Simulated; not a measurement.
# La_Li (0) in a 64-atom cell of LiLaO2 (P2_1/c)

Aim: the structure, spin and electronic states of La_Li in LiLaO2 (P2_1/c) with charge 0. The model is a cell of 64 host atoms with 1 Li taken out and 1 La put in.

Method: plane-wave PAW DFT, PBEsol and r2SCAN; relaxation and single points of a defect supercell.

### 1. The structure

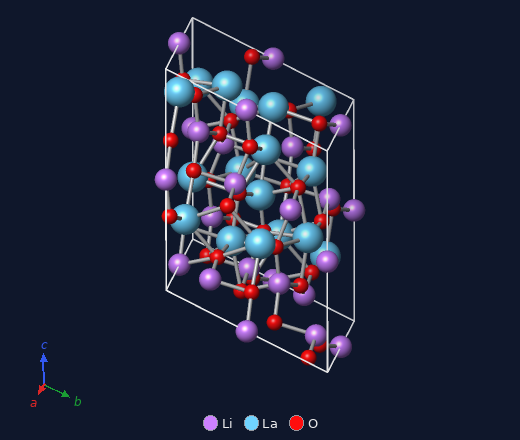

Start, viewed slightly off an axis; lithium purple, lanthanum blue, oxygen red. Bonds to atoms that aren't drawn are left out. Some periodic images of atoms are drawn too.

The cell holds 64 atoms: 15 Li, 17 La and 32 O. Cell: a = 10.981 Å, b = 9.563 Å, c = 10.981 Å, α = 111.2°, β = 111.8°, γ = 111.1°. It derives from LiLaO2 (space group P2_1/c). Nearest the centre at fractional (0.664, 0.676, 0.653): La12 at 0.00 Å, O52 at 1.91 Å, O56 at 1.99 Å, O44 at 2.13 Å, O40 at 2.13 Å, La32 at 2.75 Å, O57 at 2.87 Å, La28 at 2.95 Å.

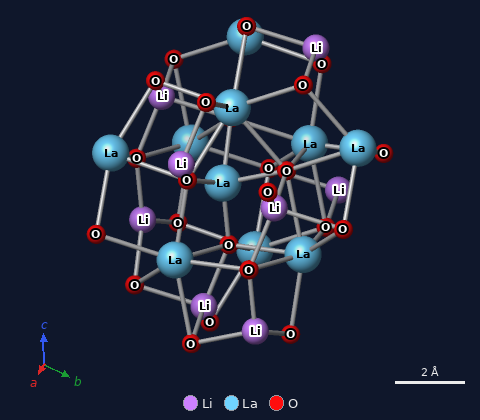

The atoms within 5 Å of the centre.

The host's dielectric constants go in as inputs: (4.50, 4.58, 4.51) for the electrons alone, principal values (19.87, 20.07, 24.42) with the ions, from a response run on this crystal (DFPT, PBEsol) at that run's own cell.

The cell's shortest repeat is 9.6 Å.

### 2. Relaxation, PBEsol

Each atom starts 0.05 Å or so off its site in a random direction. Forces are taken at one point at (¼, ¼, ¼).

q0.relax/input.yaml reads:

```yaml
crystal:
  lattice:
    - [-7.10172383, 6.15869257, 5.67639954]
    - [4.55785073, -6.15869257, 5.72242795]
    - [7.10172383, 6.15869257, -5.67639954]
  atoms:
    - { symbol: Li, position: [0.33570452, 0.3238903, 0.34722589] }
    - { symbol: Li, position: [0.33570452, 0.8238903, 0.84722589] }
    - { symbol: Li, position: [0.83570452, 0.3238903, 0.84722589] }
    - { symbol: Li, position: [0.83570452, 0.8238903, 0.34722589] }
    - { symbol: Li, position: [0.02333559, 0.4261097, 0.26181421] }
    - { symbol: Li, position: [0.02333559, 0.9261097, 0.76181421] }
    - { symbol: Li, position: [0.52333559, 0.4261097, 0.76181421] }
    - { symbol: Li, position: [0.52333559, 0.9261097, 0.26181421] }
    - { symbol: Li, position: [0.16429548, 0.1761097, 0.65277411] }
    - { symbol: Li, position: [0.16429548, 0.6761097, 0.15277411] }
    - { symbol: Li, position: [0.66429548, 0.1761097, 0.15277411] }
    - { symbol: La, position: [0.66429548, 0.6761097, 0.65277411] }
    - { symbol: Li, position: [0.47666441, 0.0738903, 0.73818579] }
    - { symbol: Li, position: [0.47666441, 0.5738903, 0.23818579] }
    - { symbol: Li, position: [0.97666441, 0.0738903, 0.23818579] }
    - { symbol: Li, position: [0.97666441, 0.5738903, 0.73818579] }
    - { symbol: La, position: [0.31346854, 0.49787746, 0.61403179] }
    - { symbol: La, position: [0.31346854, 0.99787746, 0.11403179] }
    - { symbol: La, position: [0.81346854, 0.49787746, 0.11403179] }
    - { symbol: La, position: [0.81346854, 0.99787746, 0.61403179] }
    - { symbol: La, position: [0.11615433, 0.25212254, 0.06559107] }
    - { symbol: La, position: [0.11615433, 0.75212254, 0.56559107] }
    - { symbol: La, position: [0.61615433, 0.25212254, 0.56559107] }
    - { symbol: La, position: [0.61615433, 0.75212254, 0.06559107] }
    - { symbol: La, position: [0.18653146, 0.00212254, 0.38596821] }
    - { symbol: La, position: [0.18653146, 0.50212254, 0.88596821] }
    - { symbol: La, position: [0.68653146, 0.00212254, 0.88596821] }
    - { symbol: La, position: [0.68653146, 0.50212254, 0.38596821] }
    - { symbol: La, position: [0.38384567, 0.24787746, 0.93440893] }
    - { symbol: La, position: [0.38384567, 0.74787746, 0.43440893] }
    - { symbol: La, position: [0.88384567, 0.24787746, 0.43440893] }
    - { symbol: La, position: [0.88384567, 0.74787746, 0.93440893] }
    - { symbol: O, position: [0.12729314, 0.05250471, 0.16469353] }
    - { symbol: O, position: [0.12729314, 0.55250471, 0.66469353] }
    - { symbol: O, position: [0.62729314, 0.05250471, 0.66469353] }
    - { symbol: O, position: [0.62729314, 0.55250471, 0.16469353] }
    - { symbol: O, position: [0.11218881, 0.19749529, 0.82478842] }
    - { symbol: O, position: [0.11218881, 0.69749529, 0.32478842] }
    - { symbol: O, position: [0.61218881, 0.19749529, 0.32478842] }
    - { symbol: O, position: [0.61218881, 0.69749529, 0.82478842] }
    - { symbol: O, position: [0.37270686, 0.44749529, 0.83530647] }
    - { symbol: O, position: [0.37270686, 0.94749529, 0.33530647] }
    - { symbol: O, position: [0.87270686, 0.44749529, 0.33530647] }
    - { symbol: O, position: [0.87270686, 0.94749529, 0.83530647] }
    - { symbol: O, position: [0.38781119, 0.30250471, 0.17521158] }
    - { symbol: O, position: [0.38781119, 0.80250471, 0.67521158] }
    - { symbol: O, position: [0.88781119, 0.30250471, 0.67521158] }
    - { symbol: O, position: [0.88781119, 0.80250471, 0.17521158] }
    - { symbol: O, position: [0.08328271, 0.18499896, 0.47130777] }
    - { symbol: O, position: [0.08328271, 0.68499896, 0.97130777] }
    - { symbol: O, position: [0.58328271, 0.18499896, 0.97130777] }
    - { symbol: O, position: [0.58328271, 0.68499896, 0.47130777] }
    - { symbol: O, position: [0.28630881, 0.06500104, 0.64828375] }
    - { symbol: O, position: [0.28630881, 0.56500104, 0.14828375] }
    - { symbol: O, position: [0.78630881, 0.06500104, 0.14828375] }
    - { symbol: O, position: [0.78630881, 0.56500104, 0.64828375] }
    - { symbol: O, position: [0.41671729, 0.31500104, 0.52869223] }
    - { symbol: O, position: [0.41671729, 0.81500104, 0.02869223] }
    - { symbol: O, position: [0.91671729, 0.31500104, 0.02869223] }
    - { symbol: O, position: [0.91671729, 0.81500104, 0.52869223] }
    - { symbol: O, position: [0.21369119, 0.43499896, 0.35171625] }
    - { symbol: O, position: [0.21369119, 0.93499896, 0.85171625] }
    - { symbol: O, position: [0.71369119, 0.43499896, 0.85171625] }
    - { symbol: O, position: [0.71369119, 0.93499896, 0.35171625] }
  host:
    repeats: [1, 1, 1]
    atoms:
      - { symbol: Li, position: [0.33570452, 0.3238903, 0.34722589] }
      - { symbol: Li, position: [0.33570452, 0.8238903, 0.84722589] }
      # ... 62 more atoms of the perfect host
basis:
  ecutwfc: 420
  xc_grid: 2
hamiltonian:
  xc: pbesol
kpoints:
  mp_grid: { grid: [1, 1, 1], shift: [0.25, 0.25, 0.25] }
scf:
  occupations: { method: fixed }
  max_iter: 100
output:
  forces: true
  charged_corrections:
    epsilon: [4.5, 4.58, 4.51]
    static_epsilon: [[20.94, 0.0, 1.74], [0.0, 19.87, 0.0], [1.74, 0.0, 23.55]]
    defect_position: [0.664295, 0.67611, 0.652774]
relax:
  f_tol: 0.02
  max_steps: 80
  random_displacement: { amplitude: 0.05, seed: 1377 }
checkpoint:
  write: "../q0.relax.run"
  compress: false
  write_wavefunctions: true
  write_every: 100000
```

Launch:

```sh
$ dft run input.yaml --threads 4 --pin off --max-ram 7536MiB --backend cpu --events-out ev --progress --plain --runs-dir out
```

Numbers of over 12 decimals in the logs are rounded to 6 here.

Log:

```text
[... repeated set-up lines and file paths are left out, and long positions are rounded to six places ...]
Engine: dft, aarch64-unknown-linux-gnu
Pseudopotentials: kind: paw
Pseudopotential: Li, paw, valence charge 3, recommended cutoff 420 eV (normal), Li.paw
Pseudopotential: La, paw, valence charge 11, recommended cutoff 420 eV (normal), La.paw
Pseudopotential: O, paw, valence charge 6, recommended cutoff 420 eV (normal), O.paw
Functional definition: PBEsol
  exchange = pbesol_x
  correlation = pbesol_c
Crystal: 64 atoms, lattice volume = 819.245 Å³
Basis set: ecut = 420 eV, 16015 PW (Γ), exchange–correlation on 150×128×150 points (8 copies of the dense FFT grid, shifted against one another)
Bands: 276, of which v1, the nominal top of the filled ones, is band 212 counted from 1 (211 counted from 0)
Symmetry: 1 space group operations
k-points: 1
Non-local potential: Li, projectors of the file, l = 0: 3, l = 1: 2, l = 2: 1
Non-local potential: La, projectors of the file, l = 0: 3, l = 1: 2, l = 2: 2, l = 3: 3
Non-local potential: O, projectors of the file, l = 0: 2, l = 1: 2, l = 2: 1
PAW form: soft (Blöchl's): semilocal exchange-correlation on the pseudo side does not see the compensation charge
PAW frozen core: La, regenerated for the run's functional, and the local potential with it (the file was generated under x = pbe(κ = 0.804, μ = 0.219515), c = pbe(β = 0.066725))
PAW frozen core: O, regenerated for the run's functional, and the local potential with it (the file was generated under x = pbe(κ = 0.804, μ = 0.219515), c = pbe(β = 0.066725))
PAW one-centre angular grid: Li, 110 points (default); XC on 64 Gauss nodes
PAW one-centre angular grid: La, 590 points (default); XC on 64 Gauss nodes
PAW one-centre angular grid: O, 110 points (default); XC on 64 Gauss nodes
Initial density: superposition of atomic densities (neutral atoms: chi_scale 0, normalization atom), corrected by the library's trained network
Initial wavefunctions: pseudopotential atomic-orbital guess
Functional: x = pbesol(κ = 0.804, μ = 0.123457), c = pbesol(β = 0.046)
SCF iter   1: F=—  HF=-125828.403660 eV  |F-HF|=—  |Δ(HF+E_count)|=         —  Δρ=1.94e-2  dr2=4.66e0  ethr=1.77e-3  ⟨swp⟩=5.0  Hψ=953  notcnv=0  defer=61
preconditioner: auto → Resta (q_TF=auto, 2.445 Å⁻¹)  ε∞=5.1  [insulator: Δε(μ)=0.110 eV  Ē_g=12.153 eV  n_scr=206 (ndim 8)  ℏωp=24.6 eV  f_vac=0.000  ε∞_Penn≈5.1]
SCF iter   2: F=—  HF=-125827.645686 eV  |F-HF|=—  |Δ(HF+E_count)|=   7.58e-1  Δρ=8.91e-3  dr2=9.15e-1  ethr=1.10e-3  ⟨swp⟩=3.0  Hψ=391  notcnv=0  defer=60
SCF iter   3: F=—  HF=-125827.577218 eV  |F-HF|=—  |Δ(HF+E_count)|=   6.85e-2  Δρ=4.04e-3  dr2=4.00e-1  ethr=2.16e-4  ⟨swp⟩=3.0  Hψ=321  notcnv=0  defer=62
SCF iter   4: F=—  HF=-125827.542433 eV  |F-HF|=—  |Δ(HF+E_count)|=   3.48e-2  Δρ=2.08e-3  dr2=5.83e-2  ethr=9.44e-5  ⟨swp⟩=3.0  Hψ=222  notcnv=0  defer=62
SCF iter   5: F=—  HF=-125827.534693 eV  |F-HF|=—  |Δ(HF+E_count)|=   7.74e-3  Δρ=1.01e-3  dr2=1.53e-2  ethr=1.38e-5  ⟨swp⟩=4.0  Hψ=417  notcnv=0  defer=62
SCF iter   6: F=—  HF=-125827.534694 eV  |F-HF|=—  |Δ(HF+E_count)|=   1.53e-6  Δρ=9.23e-4  dr2=1.84e-2  ethr=3.61e-6  ⟨swp⟩=3.0  Hψ=319  notcnv=0  defer=62
SCF iter   7: F=—  HF=-125827.533826 eV  |F-HF|=—  |Δ(HF+E_count)|=   8.69e-4  Δρ=3.53e-4  dr2=2.43e-3  ethr=3.61e-6  ⟨swp⟩=3.0  Hψ=303  notcnv=0  defer=60
SCF iter   8: F=—  HF=-125827.533904 eV  |F-HF|=—  |Δ(HF+E_count)|=   7.86e-5  Δρ=2.36e-4  dr2=1.10e-3  ethr=5.74e-7  ⟨swp⟩=2.0  Hψ=279  notcnv=0  defer=61
SCF iter   9: F=—  HF=-125827.533879 eV  |F-HF|=—  |Δ(HF+E_count)|=   2.52e-5  Δρ=7.15e-5  dr2=5.67e-5  ethr=2.59e-7  ⟨swp⟩=2.0  Hψ=415  notcnv=0  defer=62
SCF iter  10: F=—  HF=-125827.533883 eV  |F-HF|=—  |Δ(HF+E_count)|=   3.86e-6  Δρ=4.35e-5  dr2=2.95e-5  ethr=1.34e-8  ⟨swp⟩=2.0  Hψ=308  notcnv=0  defer=62
SCF iter  11: F=-125827.533883 eV  HF=-125827.533884 eV  |F-HF|=7.20e-7  |Δ(HF+E_count)|=   7.54e-7  Δρ=1.73e-5  dr2=4.28e-6  ethr=2.36e-9  ⟨swp⟩=3.0  Hψ=715  notcnv=0
SCF 1 converged in 11 iterations: F = -125827.533883 eV  dr2 = 4.28e-6
  greatest PAW one-centre occupation: 1.000 electrons in one spin orbital (limit 2), on the Li atom at site 15 (counted from 0), in its partial waves of l = 0
relax step   1: F+E_penalty+E_count = -125827.53388295 eV  Δ(F+E_penalty+E_count) = +0.000e0 eV  max|allowed force component| = 6.583e0 eV/Å  Δτ_max = 0.0000 Å  (11 SCF iters, dr2 threshold 1.00e-5 eV, accepted)
[...]
relax step   2: F+E_penalty+E_count = -125830.79497468 eV  Δ(F+E_penalty+E_count) = -3.261e0 eV  max|allowed force component| = 2.103e0 eV/Å  Δτ_max = 0.1947 Å  (11 SCF iters, dr2 threshold 1.00e-4 eV, accepted)
relax step   3: F+E_penalty+E_count = -125831.78540193 eV  Δ(F+E_penalty+E_count) = -9.904e-1 eV  max|allowed force component| = 9.483e-1 eV/Å  Δτ_max = 0.2000 Å  (7 SCF iters, dr2 threshold 1.00e-4 eV, accepted)
relax step   4: F+E_penalty+E_count = -125832.01568692 eV  Δ(F+E_penalty+E_count) = -2.303e-1 eV  max|allowed force component| = 3.919e-1 eV/Å  Δτ_max = 0.1958 Å  (6 SCF iters, dr2 threshold 9.18e-5 eV, accepted)
[...]
relax step  15: F+E_penalty+E_count = -125832.14216284 eV  Δ(F+E_penalty+E_count) = -2.061e-3 eV  max|allowed force component| = 3.110e-2 eV/Å  Δτ_max = 0.0309 Å  (6 SCF iters, dr2 threshold 1.60e-6 eV, accepted)
relax step  16: F+E_penalty+E_count = -125832.12526569 eV  Δ(F+E_penalty+E_count) = +1.690e-2 eV  max|allowed force component| = 2.955e-1 eV/Å  Δτ_max = 0.1513 Å  (9 SCF iters, dr2 threshold 5.33e-7 eV, rejected (line search))
relax step  17: F+E_penalty+E_count = -125832.14446498 eV  Δ(F+E_penalty+E_count) = -2.302e-3 eV  max|allowed force component| = 3.248e-2 eV/Å  Δτ_max = 0.0599 Å  (9 SCF iters, accepted)
relax step  18: F+E_penalty+E_count = -125832.14534805 eV  Δ(F+E_penalty+E_count) = -8.831e-4 eV  max|allowed force component| = 5.559e-2 eV/Å  Δτ_max = 0.0214 Å  (6 SCF iters, dr2 threshold 5.81e-7 eV, accepted)
relax step  19: F+E_penalty+E_count = -125832.14796301 eV  Δ(F+E_penalty+E_count) = -2.615e-3 eV  max|allowed force component| = 6.208e-2 eV/Å  Δτ_max = 0.1500 Å  (7 SCF iters, dr2 threshold 3.09e-6 eV, accepted)
relax step  20: F+E_penalty+E_count = -125832.15088684 eV  Δ(F+E_penalty+E_count) = -2.924e-3 eV  max|allowed force component| = 2.231e-2 eV/Å  Δτ_max = 0.0283 Å  (6 SCF iters, dr2 threshold 3.85e-6 eV, accepted)
relax step  21: F+E_penalty+E_count = -125832.15366525 eV  Δ(F+E_penalty+E_count) = -2.778e-3 eV  max|allowed force component| = 3.430e-2 eV/Å  Δτ_max = 0.0614 Å  (8 SCF iters, accepted)
relax step  22: F+E_penalty+E_count = -125832.15677883 eV  Δ(F+E_penalty+E_count) = -3.114e-3 eV  max|allowed force component| = 6.641e-2 eV/Å  Δτ_max = 0.1950 Å  (9 SCF iters, accepted)
relax step  23: F+E_penalty+E_count = -125832.15964104 eV  Δ(F+E_penalty+E_count) = -2.862e-3 eV  max|allowed force component| = 5.632e-2 eV/Å  Δτ_max = 0.0467 Å  (6 SCF iters, dr2 threshold 4.41e-6 eV, accepted)
relax step  24: F+E_penalty+E_count = -125832.16023557 eV  Δ(F+E_penalty+E_count) = -5.945e-4 eV  max|allowed force component| = 6.729e-2 eV/Å  Δτ_max = 0.0154 Å  (6 SCF iters, dr2 threshold 2.28e-6 eV, accepted)
relax step  25: F+E_penalty+E_count = -125832.15738075 eV  Δ(F+E_penalty+E_count) = +2.855e-3 eV  max|allowed force component| = 7.694e-2 eV/Å  Δτ_max = 0.0660 Å  (6 SCF iters, dr2 threshold 3.26e-6 eV, rejected (line search))
relax step  26: F+E_penalty+E_count = -125832.16224443 eV  Δ(F+E_penalty+E_count) = -2.009e-3 eV  max|allowed force component| = 2.414e-2 eV/Å  Δτ_max = 0.0317 Å  (8 SCF iters, accepted)
relax step  27: F+E_penalty+E_count = -125832.16127611 eV  Δ(F+E_penalty+E_count) = +9.683e-4 eV  max|allowed force component| = 4.484e-2 eV/Å  Δτ_max = 0.0194 Å  (7 SCF iters, rejected (line search))
[...]
relax step  28: F+E_penalty+E_count = -125832.16257811 eV  Δ(F+E_penalty+E_count) = -3.337e-4 eV  max|allowed force component| = 1.442e-2 eV/Å  Δτ_max = 0.0096 Å  (7 SCF iters, accepted)
NSCF: frozen V_eff on 1 k-points
the band table was solved once a step of the walk had ended and its energy, with any forces and stress, was formed, with the checks that follow a solve (1462 applications of the Hamiltonian). They found nothing against the state; [...]
SCF converged after 7 iterations
Free energy (F): -125832.162578 eV
Harris-Foulkes:  -125832.162578 eV  (|F-HF|=1.06e-8)
Internal energy: -125832.162578 eV  (E = F + TS)
E sigma→0 (E₀):  -125832.162578 eV
Fermi energy:    12.409241 eV
--- Per-component energies (eV) ---
  E_band       = -1040.043602
  E_kinetic    = 9266.966884
  E_local      = -15893.214483  (includes V_loc(G=0)·N_el)
  E_nonlocal   = 2719.822011
  E_hartree    = 5536.799658
  E_xc         = -4895.440211
  E_vxc        = -5771.529505  (∫ρ·V_xc dr)
  E_paw        = -95768.391999  (= ΣΔE_a)
  E_vpaw       = -2435.763915  (= ΣTr[D̂ρ^β])
  E_aug_tail   = 0.077597  (compensation charges beyond the density's cutoff)
  E_ewald      = -26802.792909
  E_core_change = 4.010874  (= ΣΔE_core)
  E_smearing   = -0.000000  (= −TS)
  E_closure    = 0.000000  (closes the sum)
  Σ components = -125832.162578   (vs F -125832.162578, Δ=0.00e0)
--- Forces (eV/Å), atoms counted from 1 ---
  atom   1  Li     0.00343031    -0.00008779     0.00162346
  atom   2  Li     0.00272899     0.00089182    -0.00692575
  [... 9 atoms left out ...]
  atom  12  La    -0.00228216    -0.00431053     0.00511036
  [... 14 atoms left out ...]
  atom  27  La     0.00576943    -0.00076124     0.00183273
  atom  28  La     0.00313190     0.00654699     0.00158250
  [... 3 atoms left out ...]
  atom  32  La    -0.00976498    -0.00813371    -0.00453844
  [... 7 atoms left out ...]
  atom  40  O     -0.00060510     0.00445322    -0.00019271
  [... 3 atoms left out ...]
  atom  44  O     -0.00173139     0.00357594    -0.00303375
  [... 7 atoms left out ...]
  atom  52  O      0.00126594     0.00554055    -0.00021856
  [... 3 atoms left out ...]
  atom  56  O      0.00082679    -0.00279329    -0.00928232
  atom  57  O      0.00077727    -0.00029596    -0.00089484
  [... 7 atoms left out ...]
  max |Σ_I F_I| component: 5.16e-5 eV/Å
--- Band table (eV) ---
  k-point 0: bands = ["-33.5898", "-33.5305", "-33.5125", "-33.4920", [... 268 left out ...] "14.5851", "14.5939", "14.6014", "14.6068"]
--- Relaxed structure (28 steps of the walk, 23 accepted, 0 SCFs on fresh bases) ---
  F+E_penalty+E_count = -125832.16257811 eV   max|allowed force component| = 1.442e-2 eV/Å
  atoms:
    - { symbol: Li, position: [0.307855, 0.291703, 0.336976] }
    - { symbol: Li, position: [0.335211, 0.830824, 0.848888] }
    [... 9 atoms left out ...]
    - { symbol: La, position: [0.600565, 0.611059, 0.599974] }
    [... 14 atoms left out ...]
    - { symbol: La, position: [0.687296, 0.005160, 0.886508] }
    - { symbol: La, position: [0.690813, 0.489199, 0.364208] }
    [... 3 atoms left out ...]
    - { symbol: La, position: [0.892191, 0.753399, 0.947680] }
    [... 7 atoms left out ...]
    - { symbol: O, position: [0.611750, 0.697413, 0.835976] }
    [... 3 atoms left out ...]
    - { symbol: O, position: [0.868120, 0.937860, 0.828701] }
    [... 7 atoms left out ...]
    - { symbol: O, position: [0.585095, 0.704934, 0.440215] }
    [... 3 atoms left out ...]
    - { symbol: O, position: [0.820429, 0.593379, 0.659436] }
    - { symbol: O, position: [0.412034, 0.316974, 0.540535] }
    [... 7 atoms left out ...]
```

Wall time 5.1 min (4 threads of Arm Neoverse V1, shared host); peak memory 1.6 GiB; 19 min of CPU time.

The steps of the relaxation (22 of 28):

| step | energy less that of the first step (eV) | largest force component (eV/Å) |
| --- | --- | --- |
| 1 | 0.0000 | 6.5829 |
| 2 | -3.2611 | 2.1027 |
| 4 | -4.4818 | 0.3920 |
| 5 | -4.5600 | 0.2061 |
| 6 | -4.5571 | 0.4756 |
| 7 | -4.5853 | 0.0909 |
| 9 | -4.5931 | 0.0307 |
| 10 | -4.5959 | 0.0375 |
| 11 | -4.5975 | 0.0392 |
| 13 | -4.6037 | 0.0438 |
| 14 | -4.6062 | 0.0419 |
| 15 | -4.6083 | 0.0311 |
| 16 | -4.5914 | 0.2955 |
| 18 | -4.6115 | 0.0556 |
| 19 | -4.6141 | 0.0621 |
| 20 | -4.6170 | 0.0223 |
| 22 | -4.6229 | 0.0664 |
| 23 | -4.6258 | 0.0563 |
| 24 | -4.6264 | 0.0673 |
| 25 | -4.6235 | 0.0769 |
| 27 | -4.6274 | 0.0448 |
| 28 | -4.6287 | 0.0144 |

Relaxation steps 6, 8, 16, 25, 27 were tried and not accepted.

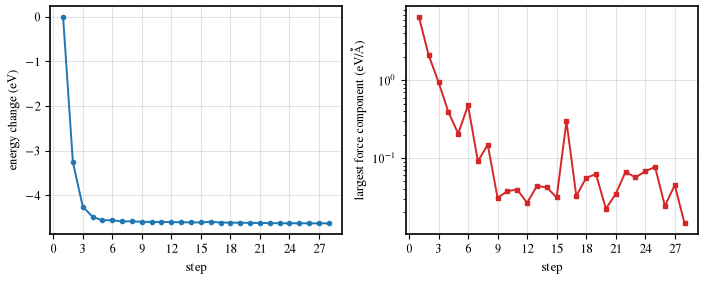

Energy and largest force along the relaxation.

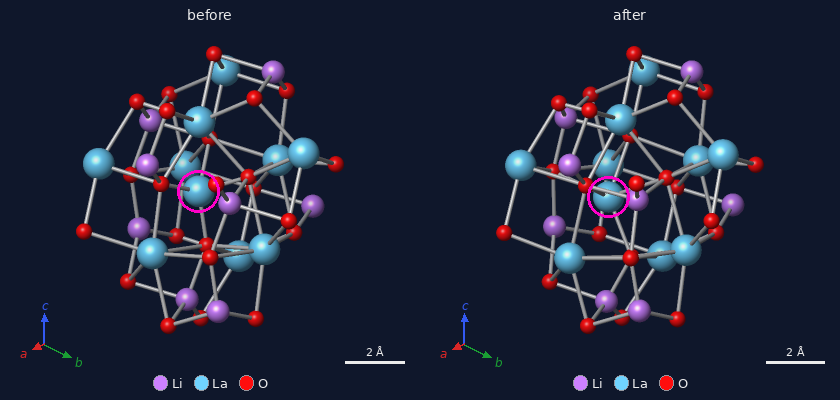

Before and after: the atoms that start within 5 Å of the centre. La12, which moves most, is ringed if it is among them.

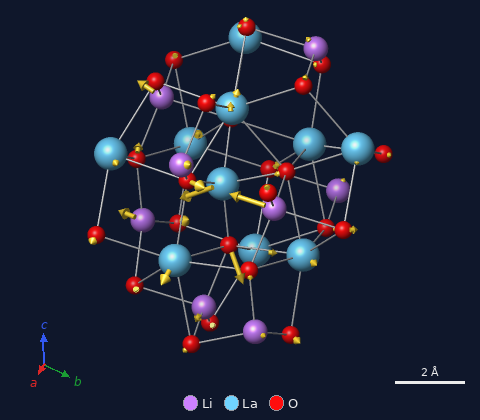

Displacements in the relaxation from the typed sites near the centre, exaggerated, the mean shift taken out; the longest in the cell stands for 0.58 Å.

The atoms that moved most (Å, from the sites as typed, ahead of the random displacement, the mean shift of all atoms taken out):

| atom | dx | dy | dz | length |
| --- | --- | --- | --- | --- |
| La12 | -0.222 | -0.314 | -0.434 | 0.580 |
| Li6 | -0.154 | 0.038 | -0.494 | 0.519 |
| Li11 | -0.200 | -0.020 | -0.475 | 0.515 |
| O52 | -0.146 | -0.300 | 0.301 | 0.450 |
| O56 | -0.037 | 0.107 | 0.293 | 0.314 |
| Li1 | -0.025 | -0.034 | -0.284 | 0.287 |
| Li7 | -0.019 | 0.055 | -0.276 | 0.282 |
| La28 | -0.247 | -0.025 | 0.074 | 0.259 |

The largest force component ends at 0.0144 eV/Å, within the tolerance of 0.02 eV/Å. The energy fell by 4.63 eV, counted from the randomly displaced start.

Neighbours of La12 at the end:

| atom | distance (Å) |
| --- | --- |
| O52 | 2.223 |
| O56 | 2.343 |
| O40 | 2.357 |
| O57 | 2.469 |
| O44 | 2.633 |
| Li1 | 2.766 |
| La28 | 3.097 |
| La17 | 3.149 |
| O61 | 3.168 |

(Continued in part 2 of 2.)

[Logs are printed without paths, hosts, clocks, repeated set-up lines and the standing remarks that a program may print on its own settings, such as how far it seeks lower states.]

[Hosts, paths, dates, database ids (printed as entryN), source tags and the programs' standing remarks are cut or masked in the printed files.]

[A defect's name tells the site on which it was built; relaxed atoms can leave that site.]

[For some hosts the program warned that the k-mesh of the response run may be too coarse for force constants and the static dielectric constant; such warnings are not shown here.]
